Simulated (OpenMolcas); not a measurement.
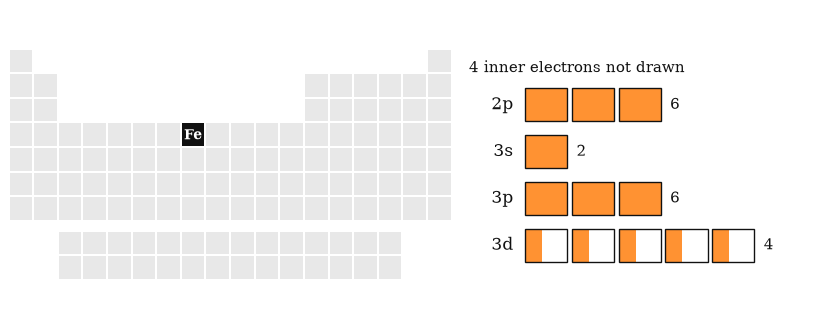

Left, the place of iron in the periodic table; right, the outer shells of the leading configuration of the lowest level: a box for each of the 2l + 1 orbitals, shaded by the share of the shell that is filled, with the electron count at the right.

# Fe⁴⁺: multiconfigurational calculation (part 1 of 2)

- system: Fe⁴⁺, among 4 point charges of −3 e at 1.89 Å, tetrahedron (Td), whose field is part of the energies.
- method: state-averaged CASSCF, active space 4 electrons in the shell 3d, basis ANO-RCC-VDZP, DKH2 scalar Hamiltonian, spin-orbit coupling by RASSI with atomic mean-field integrals (OpenMolcas)

### Input file
```
&GATEWAY
Coord
1

Fe 0.0 0.0 0.0
Basis=ANO-RCC-VDZP
Group=NoSym
NoMove
AngMom=0.0 0.0 0.0
AMFI
XField
4 Angstrom 0
1.091192 1.091192 1.091192 -3.000000
1.091192 -1.091192 -1.091192 -3.000000
-1.091192 1.091192 -1.091192 -3.000000
-1.091192 -1.091192 1.091192 -3.000000
&SEWARD
&RASSCF
FileOrb=start.orb
Symmetry=1
Spin=5
nActEl=4 0 0
Inactive=9
Ras2=5
CIRoot=5 5 1
SDav=5
CIMx=300
Iter=120 100
PrWF=0.3
OrbListing=Nothing
MaxOrb=0
>>> COPY $Project.JobIph JOB001
&RASSCF
FileOrb=start.orb
Symmetry=1
Spin=3
nActEl=4 0 0
Inactive=9
Ras2=5
CIRoot=45 45 1
SDav=45
CIMx=300
Iter=120 100
PrWF=0.3
OrbListing=Nothing
MaxOrb=0
>>> COPY $Project.JobIph JOB002
&RASSCF
FileOrb=start.orb
Symmetry=1
Spin=1
nActEl=4 0 0
Inactive=9
Ras2=5
CIRoot=50 50 1
SDav=50
CIMx=300
Iter=120 100
PrWF=0.3
OrbListing=Nothing
MaxOrb=0
>>> COPY $Project.JobIph JOB003
&RASSI
NrOfJobIphs=3 5 45 50
1 2 3 4 5
1 2 3 4 5 6 7 8 9 10 11 12 13 14 15 16 17 18 19 20 21 22 23 24 25 26 27
28 29 30 31 32 33 34 35 36 37 38 39 40 41 42 43 44 45
1 2 3 4 5 6 7 8 9 10 11 12 13 14 15 16 17 18 19 20 21 22 23 24 25 26 27
28 29 30 31 32 33 34 35 36 37 38 39 40 41 42 43 44 45 46 47 48 49 50
IphNames
JOB001
JOB002
JOB003
EJob
SpinOrbit
DIPRint=1.0
SOCoupling=1000.0
Subsets=2
Property=9
'ANGMOM' 1 'ANGMOM' 2 'ANGMOM' 3 'MLTPL  1' 1 'MLTPL  1' 2 'MLTPL  1' 3
'AMFI' 1 'AMFI' 2 'AMFI' 3
SOProperty=3
'ANGMOM' 1 'ANGMOM' 2 'ANGMOM' 3
```

The file start.orb holds starting orbitals from an earlier step. A driver script formed the levels outside the program, from RASSI's spin-orbit matrix and the active-space energies, averaged over the components of each term or state.

Run as:
```bash
OMP_NUM_THREADS=1 MOLCAS_MEM=1689 MOLCAS_PROJECT=a pymolcas a.inp > a.log  # once for each step of the input, in one work folder
```

### Log (extracts)
```
--- SEWARD ---
Basis set label: FE.ANO-RCC...5S4P2D1F.

      Electronic valence basis set:
      ------------------
      Associated Effective Charge  26.000000 au
      Associated Actual Charge     26.000000 au
      Nuclear Model: Point charge

      Shell  nPrim  nBasis  Cartesian Spherical Contaminant
         s      21       5        X
         p      15       4        X
         d      10       2                 X
         f       6       1                 X
                  Relativistic Douglas-Kroll-Hess integrals:
                    - DKH order of Hamiltonian: 2
                    - DKH order of Properties : 0
                  Atomic mean-field integrals
--- RASSCF ---
Wave function specifications:
      -----------------------------

      Number of closed shell electrons          18
      Number of electrons in active shells       4
      Max number of holes in RAS1 space          0
      Max nr of electrons in RAS3 space          0
      Number of inactive orbitals                9
      Number of active orbitals                  5
      Number of secondary orbitals              20
      Spin quantum number                      2.0
      State symmetry                             1
Orbital specifications:
      -----------------------

      Symmetry species                           1
                                                 a
      Frozen orbitals                            0
      Inactive orbitals                          9
      Active orbitals                            5
      RAS1 orbitals                              0
      RAS2 orbitals                              5
      RAS3 orbitals                              0
      Secondary orbitals                        20
      Deleted orbitals                           0
      Number of basis functions                 34
      Number of CSFs                             5
      Number of root(s) required                 5
      Iter CI   SX   CI       RASSCF       Energy    max ROT     max BLB   max BLB  Level Ln srch  Step   QN
          iter iter root      energy       change     param      element    value   shift minimum  type update
 Nr of preliminary CI iterations:   1
      Total energies have been shifted. Add                -1000.00 au
        1   1    7    0  -280.35727922    0.00E+00  -2.34E-01*   7  20 1 -6.50E-01*  0.00   0.00    SX    NO
        2   1    7    0  -280.92430930   -5.67E-01* -2.36E-02    8  21 1  2.38E-01*  0.18   0.00    SX    NO
        3   1    6    0  -280.94141829   -1.71E-02*  1.80E-02    7  20 1 -2.75E-02*  0.10   0.00    SX    NO
        4   1    6    0  -280.94278318   -1.36E-03* -6.29E-03    9  22 1  1.91E-02*  0.13   0.00    SX    NO
        5   1    6    0  -280.94301236   -2.29E-04*  1.89E-03    7  20 1 -7.01E-03*  0.12   0.71    QN   YES
        6   1    5    0  -280.94305863   -4.63E-05*  4.10E-05    8  13 1  1.40E-04*  0.12   1.01    QN   YES
        7   1    4    0  -280.94305866   -3.00E-08* -1.92E-05    7  11 1  4.53E-05   0.12   1.28    QN   YES
        8   1    3    0  -280.94305866   -2.81E-09  -2.39E-06    5  22 1 -2.57E-06   0.12   0.99    QN   YES
      Convergence after  8 iterations
        9   1    3    0  -280.94305866   -2.96E-11  -2.39E-06    7  20 1 -3.79E-07   0.12   0.99    QN   YES
      Natural orbitals and occupation numbers for root  1
      sym 1:   1.000000   1.000000   1.000000   0.000000   1.000000
      Natural orbitals and occupation numbers for root  2
      sym 1:   1.000000  -0.000000   1.000000   1.000000   1.000000
      Natural orbitals and occupation numbers for root  3
      sym 1:   0.000000   1.000000   1.000000   1.000000   1.000000
::    RASSCF root number  1 Total energy:  -1280.94614347
::    RASSCF root number  2 Total energy:  -1280.94614347
::    RASSCF root number  3 Total energy:  -1280.94614347
::    RASSCF root number  4 Total energy:  -1280.93843145
::    RASSCF root number  5 Total energy:  -1280.93843145
--- RASSCF ---
Wave function specifications:
      -----------------------------

      Number of closed shell electrons          18
      Number of electrons in active shells       4
      Max number of holes in RAS1 space          0
      Max nr of electrons in RAS3 space          0
      Number of inactive orbitals                9
      Number of active orbitals                  5
      Number of secondary orbitals              20
      Spin quantum number                      1.0
      State symmetry                             1
Orbital specifications:
      -----------------------

      Symmetry species                           1
                                                 a
      Frozen orbitals                            0
      Inactive orbitals                          9
      Active orbitals                            5
      RAS1 orbitals                              0
      RAS2 orbitals                              5
      RAS3 orbitals                              0
      Secondary orbitals                        20
      Deleted orbitals                           0
      Number of basis functions                 34
      Number of CSFs                            45
      Number of root(s) required                45
      Iter CI   SX   CI       RASSCF       Energy    max ROT     max BLB   max BLB  Level Ln srch  Step   QN
          iter iter root      energy       change     param      element    value   shift minimum  type update
 Nr of preliminary CI iterations:   1
      Total energies have been shifted. Add                -1000.00 au
        1   1    6    0  -280.75625766    0.00E+00  -1.41E-02   12  25 1 -1.71E-02*  0.12   0.00    SX    NO
        2   1    6    0  -280.75717028   -9.13E-04*  3.37E-03    9  22 1 -1.36E-02*  0.10   0.00    SX    NO
        3   1    6    0  -280.75725620   -8.59E-05* -1.68E-03    9  22 1  3.96E-03*  0.11   0.00    SX    NO
        4   1    6    0  -280.75727000   -1.38E-05*  6.53E-04    9  22 1 -1.83E-03*  0.11   0.00    SX    NO
        5   1    5    0  -280.75727231   -2.31E-06*  1.94E-04    9  22 1  7.29E-04*  0.11   0.71    QN   YES
        6   1    3    0  -280.75727279   -4.73E-07*  1.08E-06    7  11 1 -3.68E-06   0.11   1.00    QN   YES
        7   1    2    0  -280.75727279   -2.30E-11   3.61E-07    7  11 1 -9.47E-07   0.11   1.23    QN   YES
      Convergence after  7 iterations
        8   1    2    0  -280.75727279   -3.87E-12   3.61E-07    9  19 1 -5.54E-08   0.11   1.23    QN   YES
      Natural orbitals and occupation numbers for root  1
      sym 1:   0.405174   0.711058   1.008468   0.382134   1.493166
      Natural orbitals and occupation numbers for root  2
      sym 1:   0.448854   0.377347   1.421372   0.668479   1.083948
      Natural orbitals and occupation numbers for root  3
      sym 1:   0.649444   0.378699   1.394476   0.465146   1.112235
::    RASSCF root number  1 Total energy:  -1280.82746360
::    RASSCF root number  2 Total energy:  -1280.82746360
::    RASSCF root number  3 Total energy:  -1280.82746360
::    RASSCF root number  4 Total energy:  -1280.82460748
::    RASSCF root number  5 Total energy:  -1280.82460748
::    RASSCF root number  6 Total energy:  -1280.82460748
::    RASSCF root number  7 Total energy:  -1280.82010051
::    RASSCF root number  8 Total energy:  -1280.82010051
::    RASSCF root number  9 Total energy:  -1280.82010051
::    RASSCF root number 10 Total energy:  -1280.81867704
::    RASSCF root number 11 Total energy:  -1280.81867704
::    RASSCF root number 12 Total energy:  -1280.80880693
::    RASSCF root number 13 Total energy:  -1280.80880693
::    RASSCF root number 14 Total energy:  -1280.80880693
::    RASSCF root number 15 Total energy:  -1280.80351839
::    RASSCF root number 16 Total energy:  -1280.80351839
::    RASSCF root number 17 Total energy:  -1280.80351839
::    RASSCF root number 18 Total energy:  -1280.80158412
::    RASSCF root number 19 Total energy:  -1280.80158412
::    RASSCF root number 20 Total energy:  -1280.80158412
::    RASSCF root number 21 Total energy:  -1280.80009756
::    RASSCF root number 22 Total energy:  -1280.79363699
::    RASSCF root number 23 Total energy:  -1280.79363699
::    RASSCF root number 24 Total energy:  -1280.79363699
::    RASSCF root number 25 Total energy:  -1280.78930878
::    RASSCF root number 26 Total energy:  -1280.78930878
::    RASSCF root number 27 Total energy:  -1280.78577290
::    RASSCF root number 28 Total energy:  -1280.78577290
::    RASSCF root number 29 Total energy:  -1280.78577290
::    RASSCF root number 30 Total energy:  -1280.78489605
--- RASSCF ---
Wave function specifications:
      -----------------------------

      Number of closed shell electrons          18
      Number of electrons in active shells       4
      Max number of holes in RAS1 space          0
      Max nr of electrons in RAS3 space          0
      Number of inactive orbitals                9
      Number of active orbitals                  5
      Number of secondary orbitals              20
      Spin quantum number                      0.0
      State symmetry                             1
Orbital specifications:
      -----------------------

      Symmetry species                           1
                                                 a
      Frozen orbitals                            0
      Inactive orbitals                          9
      Active orbitals                            5
      RAS1 orbitals                              0
      RAS2 orbitals                              5
      RAS3 orbitals                              0
      Secondary orbitals                        20
      Deleted orbitals                           0
      Number of basis functions                 34
      Number of CSFs                            50
      Number of root(s) required                50
      Iter CI   SX   CI       RASSCF       Energy    max ROT     max BLB   max BLB  Level Ln srch  Step   QN
          iter iter root      energy       change     param      element    value   shift minimum  type update
 Nr of preliminary CI iterations:   1
      Total energies have been shifted. Add                -1000.00 au
        1   1    6    0  -280.66489614    0.00E+00  -5.87E-03   11  24 1 -7.47E-03*  0.11   0.00    SX    NO
        2   1    6    0  -280.66513355   -2.37E-04* -1.42E-03    8  22 1 -6.04E-03*  0.10   0.00    SX    NO
        3   1    6    0  -280.66515639   -2.28E-05*  7.08E-04    8  22 1  1.76E-03*  0.10   0.00    SX    NO
        4   1    5    0  -280.66516003   -3.64E-06* -2.76E-04    8  22 1 -8.13E-04*  0.10   0.00    SX    NO
        5   1    5    0  -280.66516064   -6.12E-07* -8.20E-05    8  22 1  3.24E-04*  0.10   0.71    QN   YES
        6   1    3    0  -280.66516077   -1.25E-07* -2.59E-07    9  11 1 -8.78E-07   0.10   1.00    QN   YES
        7   1    2    0  -280.66516077   -3.87E-12   7.13E-08    9  11 1 -2.01E-07   0.10   1.06    QN   YES
      Convergence after  7 iterations
        8   1    2    0  -280.66516077    2.27E-12   7.13E-08    8  19 1 -1.43E-08   0.10   1.06    QN   YES
      Natural orbitals and occupation numbers for root  1
      sym 1:   0.176399   0.176399   1.735401   0.176399   1.735401
      Natural orbitals and occupation numbers for root  2
      sym 1:   0.114270   0.809971   1.169712   0.328009   1.578038
      Natural orbitals and occupation numbers for root  3
      sym 1:   0.622330   0.529078   1.334891   0.100111   1.413590
::    RASSCF root number  1 Total energy:  -1280.77311852
::    RASSCF root number  2 Total energy:  -1280.76879614
::    RASSCF root number  3 Total energy:  -1280.76879614
::    RASSCF root number  4 Total energy:  -1280.76879614
::    RASSCF root number  5 Total energy:  -1280.76463886
::    RASSCF root number  6 Total energy:  -1280.76463886
::    RASSCF root number  7 Total energy:  -1280.76463886
::    RASSCF root number  8 Total energy:  -1280.75843071
::    RASSCF root number  9 Total energy:  -1280.75843071
::    RASSCF root number 10 Total energy:  -1280.75800393
::    RASSCF root number 11 Total energy:  -1280.75707986
::    RASSCF root number 12 Total energy:  -1280.75707986
::    RASSCF root number 13 Total energy:  -1280.75707986
::    RASSCF root number 14 Total energy:  -1280.75451723
::    RASSCF root number 15 Total energy:  -1280.75214510
::    RASSCF root number 16 Total energy:  -1280.75214510
::    RASSCF root number 17 Total energy:  -1280.75214510
::    RASSCF root number 18 Total energy:  -1280.74974729
::    RASSCF root number 19 Total energy:  -1280.74974729
::    RASSCF root number 20 Total energy:  -1280.74376571
::    RASSCF root number 21 Total energy:  -1280.74376571
::    RASSCF root number 22 Total energy:  -1280.74376571
::    RASSCF root number 23 Total energy:  -1280.71809314
::    RASSCF root number 24 Total energy:  -1280.70777483
::    RASSCF root number 25 Total energy:  -1280.70777483
::    RASSCF root number 26 Total energy:  -1280.70777483
::    RASSCF root number 27 Total energy:  -1280.69869937
::    RASSCF root number 28 Total energy:  -1280.69869937
::    RASSCF root number 29 Total energy:  -1280.66838127
::    RASSCF root number 30 Total energy:  -1280.66672254
```

(Continued in part 2.) Outcome of the run: converged.

Time and hardware: the OpenMolcas run behind this took 27 s (wall time) on one thread of Intel Xeon 6975P-C (Granite Rapids). The host was shared with other jobs.
